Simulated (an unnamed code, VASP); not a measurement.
**GaN: VASP beside the unnamed code**

Wanted: the spread between two codes on one cell, functional and k mesh. Other levels of theory on this material are compared in a session of their own. Valence electrons are named where the data sets of a main pair hold unlike numbers.

Program: the unnamed code. Level of theory: plane waves, with VASP 6.6.1 beside it; band structure at PBE, spin-orbit coupling. Results are calculated unless marked as measured.

The database entry behind the starting cell differs from later determinations by our own check (about 0.3 % short, ideal inner coordinate), so it need not match the best structure at ambient conditions.

## Step 1: Starting point

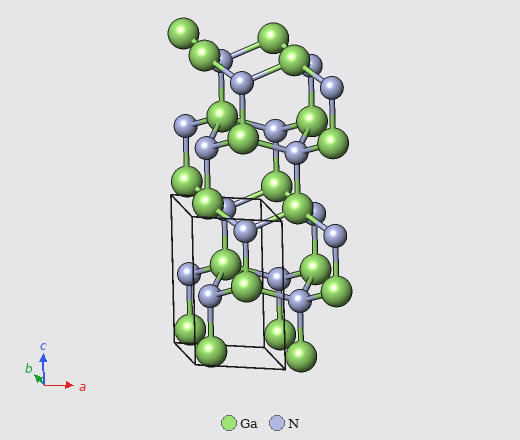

Start, viewed slightly off an axis; gallium green, nitrogen light blue. 2×2×2 cells are drawn. Some periodic images of atoms are drawn too.

## Step 2: VASP: band structure, PBE, spin-orbit coupling

Levels along a path test the potential and the projectors away from the mesh points.

Lines of VASP's logs that name or quote its potential files are left out.

Contents of INCAR:

```
SYSTEM = GaN
PREC = Accurate
ENCUT = 520
EDIFF = 1E-06
NELM = 100
ISMEAR = 0
SIGMA = 0.02
LREAL = .FALSE.
ALGO = Normal
GGA = PE
LNONCOLLINEAR = .TRUE.
MAGMOM = 0 0 0 0 0 0 0 0 0 0 0 0
NBANDS = 48
GGA_COMPAT = .FALSE.
LASPH = .TRUE.
LSORBIT = .TRUE.
LORBIT = 11
LWAVE = .FALSE.
LCHARG = .FALSE.
KPAR = 8
```

Contents of POSCAR:

```
GaN
1.0
    3.1800000000      0.0000000000      0.0000000000
   -1.5900000000      2.7539607840      0.0000000000
    0.0000000000      0.0000000000      5.1660000000
Ga N
2 2
Direct
    0.3333333333      0.6666666667      0.0000000000
    0.6666666667      0.3333333333      0.5000000000
    0.3333333333      0.6666666667      0.3750000000
    0.6666666667      0.3333333333      0.8750000000
```

Contents of KPOINTS:

```
Automatic mesh
0
Gamma
7 7 4
0 0 0
```

Contents of KPOINTS_OPT:

```
Line mode
16
Line-mode
Reciprocal
  0.00000000   0.00000000   0.00000000 GAMMA
  0.50000000   0.00000000   0.00000000 M

  0.50000000   0.00000000   0.00000000 M
  0.33333333   0.33333333   0.00000000 K

  0.33333333   0.33333333   0.00000000 K
  0.00000000   0.00000000   0.00000000 GAMMA

  0.00000000   0.00000000   0.00000000 GAMMA
  0.00000000   0.00000000   0.50000000 A

  0.00000000   0.00000000   0.50000000 A
  0.50000000   0.00000000   0.50000000 L

  0.50000000   0.00000000   0.50000000 L
  0.33333333   0.33333333   0.50000000 H

  0.33333333   0.33333333   0.50000000 H
  0.00000000   0.00000000   0.50000000 A

  0.50000000   0.00000000   0.50000000 L
  0.50000000   0.00000000   0.00000000 M

  0.33333333   0.33333333   0.00000000 K
  0.33333333   0.33333333   0.50000000 H
```

PAW data sets: Ga_d and N (PBE family, release 64).

Started as:

```console
$ mpirun -np 8 vasp_ncl
```

Numbers of over 12 decimals in the logs are rounded to 6 here.

What it wrote:

```text
[banner, memory and clock lines left out]
running    8 mpi-ranks, on    1 nodes
 distrk:  each k-point on    1 cores,    8 groups
 distr:  one band on    1 cores,    1 groups

 POSCAR found type information on POSCAR GaN
 POSCAR found :  2 types and       4 ions
|                                                                             |
|           W    W    AA    RRRRR   N    N  II  N    N   GGGG   !!!           |
|           W    W   A  A   R    R  NN   N  II  NN   N  G    G  !!!           |
|           W    W  A    A  R    R  N N  N  II  N N  N  G       !!!           |
|           W WW W  AAAAAA  RRRRR   N  N N  II  N  N N  G  GGG   !            |
|           WW  WW  A    A  R   R   N   NN  II  N   NN  G    G                |
|           W    W  A    A  R    R  N    N  II  N    N   GGGG   !!!           |
|                                                                             |
|     For optimal performance we recommend to set                             |
|       NCORE = 2 up to number-of-cores-per-socket                            |
|     NCORE specifies how many cores store one orbital (NPAR=cpu/NCORE).      |
|     This setting can greatly improve the performance of VASP for DFT.       |
|     The default, NCORE=1 might be grossly inefficient on modern             |
|     multi-core architectures or massively parallel machines. Do your        |
|     Unfortunately you need to use the default for GW and RPA                |
|     calculations (for HF NCORE is supported but not extensively tested      |
|     yet).                                                                   |
|                                                                             |

 LDA part: xc-table for (Slater+PW92), standard interpolation
 POSCAR, INCAR and KPOINTS ok, starting setup
 FFT: planning ... GRIDC
 FFT: planning ... GRID_SOFT
 FFT: planning ... GRID
 WAVECAR not read
 entering main loop
       N       E                     dE             d eps       ncg     rms          rms(c)
DAV:   1     0.403104179278E+03    0.40310E+03   -0.16151E+04  3576   0.281E+03
DAV:   2     0.525569528165E+02   -0.35055E+03   -0.32743E+03  3120   0.723E+02
DAV:   3    -0.223812073111E+02   -0.74938E+02   -0.72764E+02  3560   0.218E+02
DAV:   4    -0.281794787755E+02   -0.57983E+01   -0.57416E+01  3952   0.636E+01
DAV:   5    -0.283399295363E+02   -0.16045E+00   -0.16031E+00  3624   0.112E+01    0.110E+01
DAV:   6    -0.241537096525E+02    0.41862E+01   -0.10673E+01  5592   0.536E+01    0.292E+00
DAV:   7    -0.243150715451E+02   -0.16136E+00   -0.21193E+00  3328   0.109E+01    0.273E+00
DAV:   8    -0.243100319711E+02    0.50396E-02   -0.18359E-01  4504   0.727E+00    0.721E-01
DAV:   9    -0.242936180874E+02    0.16414E-01   -0.67385E-02  4712   0.475E+00    0.280E-01
DAV:  10    -0.242944295173E+02   -0.81143E-03   -0.70939E-03  3512   0.738E-01    0.103E-01
DAV:  11    -0.242945012754E+02   -0.71758E-04   -0.67887E-04  4352   0.435E-01    0.423E-02
DAV:  12    -0.242945123650E+02   -0.11090E-04   -0.10371E-04  3840   0.756E-02    0.248E-02
DAV:  13    -0.242945098861E+02    0.24790E-05   -0.64001E-06  3888   0.511E-02    0.936E-03
DAV:  14    -0.242945102314E+02   -0.34528E-06   -0.67522E-06  2992   0.410E-02
   1 F= -.24294510E+02 E0= -.24294510E+02  d E =-.407628E-29  mag=    -0.0000     0.0000    -0.0000
 Start KPOINTS_OPT (optional k-point list driver)
k-point batch [1-32\144]
       N       E                     dE             ncg
DAV:   1     0.809093066045E+04   -0.23469E+05     3608
DAV:   2    -0.285830211080E+04   -0.10949E+05     3104
DAV:   3    -0.507909998915E+04   -0.22208E+04     3512
DAV:   4    -0.524025054324E+04   -0.16115E+03     3864
DAV:   5    -0.524509072320E+04   -0.48402E+01     3704
DAV:   6    -0.524524839071E+04   -0.15767E+00     4336
DAV:   7    -0.524525266808E+04   -0.42774E-02     4024
DAV:   8    -0.524525270946E+04   -0.41379E-04     4176
DAV:   9    -0.524525271018E+04   -0.72703E-06     2344
[...]
k-point batch [129-144\144]
       N       E                     dE             ncg
DAV:   1     0.260974912053E+05   -0.20398E+05     1792
DAV:   2     0.206050780383E+05   -0.54924E+04     1552
DAV:   3     0.195059132592E+05   -0.10992E+04     1696
DAV:   4     0.194251377981E+05   -0.80775E+02     1976
DAV:   5     0.194230406500E+05   -0.20971E+01     1784
DAV:   6     0.194229642279E+05   -0.76422E-01     2120
DAV:   7     0.194229618515E+05   -0.23763E-02     2016
DAV:   8     0.194229618324E+05   -0.19136E-04     2112
DAV:   9     0.194229618321E+05   -0.28471E-06     1088
```

OUTCAR, selected parts (step 2):

```text
ion  position               nearest neighbor table
   1  0.333  0.667  0.000-   3 1.94   4 1.95   4 1.95   4 1.95
   2  0.667  0.333  0.500-   4 1.94   3 1.95   3 1.95   3 1.95
   3  0.333  0.667  0.375-   1 1.94   2 1.95   2 1.95   2 1.95
   4  0.667  0.333  0.875-   2 1.94   1 1.95   1 1.95   1 1.95

  LATTYP: Found a hexagonal cell.
 ALAT       =     3.1800000000
 C/A-ratio  =     1.6245283019

 Subroutine GETGRP returns: Found 12 space group operations
 (whereof  6 operations were pure point group operations)

The static configuration has the point symmetry C_3v.
 The point group associated with its full space group is C_6v.

 Found     32 irreducible k-points:

   k-points           NKPTS =     32   k-points in BZ     NKDIM =     32   number of bands    NBANDS=     48

   dimension x,y,z NGX =    24 NGY =   24 NGZ =   40
   dimension x,y,z NGXF=    48 NGYF=   48 NGZF=   80

   ENCUT  =  520.0 eV  38.22 Ry    6.18 a.u.   5.91  5.91  9.61*2*pi/ulx,y,z

   NELECT =      36.0000    total number of electrons

 k-points in reciprocal lattice and weights: Automatic mesh
   0.00000000  0.00000000  0.00000000       0.005
   0.14285714  0.00000000  0.00000000       0.031
   0.28571429 -0.00000000  0.00000000       0.031
   0.42857143  0.00000000  0.00000000       0.031
   0.14285714  0.14285714  0.00000000       0.031
   0.28571429  0.14285714  0.00000000       0.061
   0.42857143  0.14285714  0.00000000       0.031
   0.28571429  0.28571429  0.00000000       0.031
   0.00000000  0.00000000  0.25000000       0.005
[...]
0.42857143  0.14285714  0.50000000       0.031
   0.28571429  0.28571429  0.50000000       0.031

 average (electrostatic) potential at core
       1 -63.3811       2 -63.3811       3 -61.9328       4 -61.9328

 E-fermi :   5.5875

 k-point     1 :       0.0000    0.0000    0.0000
  band No.  band energies     occupation
    ...
     32       5.3713      1.00000
     33       5.4302      1.00000
     34       5.4302      1.00000
     35       5.4352      1.00000
     36       5.4352      1.00000
     37       7.4052      0.00000
     38       7.4052      0.00000
     39       9.7342      0.00000
     40       9.7342      0.00000
     41      14.6899      0.00000
    ...

 k-point     2 :       0.1429    0.0000    0.0000
  band No.  band energies     occupation
    ...
     32       4.0459      1.00000
     33       5.1503      1.00000
     34       5.1700      1.00000
     35       5.2517      1.00000
     36       5.2579      1.00000
     37       8.6479      0.00000
     38       8.6561      0.00000
     39      10.7723      0.00000
     40      10.7872      0.00000
     41      13.8820      0.00000
    ...

 k-point     3 :       0.2857   -0.0000    0.0000
  band No.  band energies     occupation
    ...
     32       3.2335      1.00000
     33       4.4449      1.00000
     34       4.4795      1.00000
     35       4.8254      1.00000
     36       4.8321      1.00000
     37      10.0503      0.00000
     38      10.0757      0.00000
     39      11.3452      0.00000
     40      11.3491      0.00000
     41      12.5446      0.00000
    ...

  Total        1.8540565      1.8540565      2.4598038      0.0000000      0.0000000      0.0000000
  in kB       65.6589999     65.6589999     87.1107545      0.0000000      0.0000000      0.0000000
  external PRESSURE =      72.8095848 kB  Pullay stress =       0.0000000 kB

  energy-cutoff  :      520.00
  volume of cell :       45.24
      direct lattice vectors                 reciprocal lattice vectors
     3.180000000  0.000000000  0.000000000     0.314465409  0.181556688  0.000000000
    -1.590000000  2.753960784  0.000000000     0.000000000  0.363113377  0.000000000
     0.000000000  0.000000000  5.166000000     0.000000000  0.000000000  0.193573364

 POSITION                                       TOTAL-FORCE (eV/Angst)
 -----------------------------------------------------------------------------------
     -0.00000      1.83597      0.00000         0.000000     -0.000000     -0.134527
      1.59000      0.91799      2.58300        -0.000000      0.000000     -0.134527
     -0.00000      1.83597      1.93725        -0.000000      0.000000      0.134527
      1.59000      0.91799      4.52025         0.000000     -0.000000      0.134527
 -----------------------------------------------------------------------------------
    total drift:                               -0.000000      0.000000     -0.000270

  FREE ENERGIE OF THE ION-ELECTRON SYSTEM (eV)
  ---------------------------------------------------
  free  energy   TOTEN  =       -24.2945102314 eV

  energy  without entropy=      -24.2945102314  energy(sigma->0) =      -24.29451023

 Spin-Orbit-Coupling matrix elements
 Ion:    1  E_soc:     -0.0108067
 Ion:    2  E_soc:     -0.0108067
 Ion:    3  E_soc:     -0.0000942
 Ion:    4  E_soc:     -0.0000942

 total charge
# of ion       s       p       d       tot
------------------------------------------
    1        0.789   0.909  10.186  11.884
    2        0.789   0.909  10.186  11.884
    3        1.224   2.532   0.000   3.755
    4        1.224   2.532   0.000   3.755
--------------------------------------------------
tot          4.025   6.881  20.372  31.278

 magnetization (x)
# of ion       s       p       d       tot
------------------------------------------
    1       -0.000   0.000   0.000   0.000
    2       -0.000   0.000  -0.000  -0.000
    3       -0.000  -0.000   0.000  -0.000
    4        0.000   0.000   0.000   0.000
--------------------------------------------------
tot         -0.000  -0.000  -0.000  -0.000

 magnetization (y)
# of ion       s       p       d       tot
------------------------------------------
    1        0.000   0.000   0.000   0.000
    2        0.000  -0.000   0.000  -0.000
    3        0.000   0.000   0.000   0.000
    4        0.000   0.000   0.000   0.000
--------------------------------------------------
tot          0.000   0.000   0.000   0.000

 magnetization (z)
# of ion       s       p       d       tot
------------------------------------------
    1        0.000   0.000  -0.000   0.000
    2       -0.000   0.000   0.000  -0.000
    3        0.000  -0.000   0.000  -0.000
    4        0.000  -0.000   0.000  -0.000
--------------------------------------------------
tot          0.000  -0.000   0.000  -0.000

[... 3 further parts left out ...]
```

The run ends at a pressure of 7.28 GPa, with forces up to 0.13 eV/Å.

(Part 1 of 2 ends here.)

[Lines on the potential files, build, host, timing and source positions are cut from VASP's logs without a mark.]

[Logs are printed without paths, hosts, clocks, repeated set-up lines and the standing remarks that a program may print on its own settings, such as how far it seeks lower states.]

[Hosts, paths, dates, database ids (printed as entryN), source tags and the programs' standing remarks are cut or masked in the printed files.]
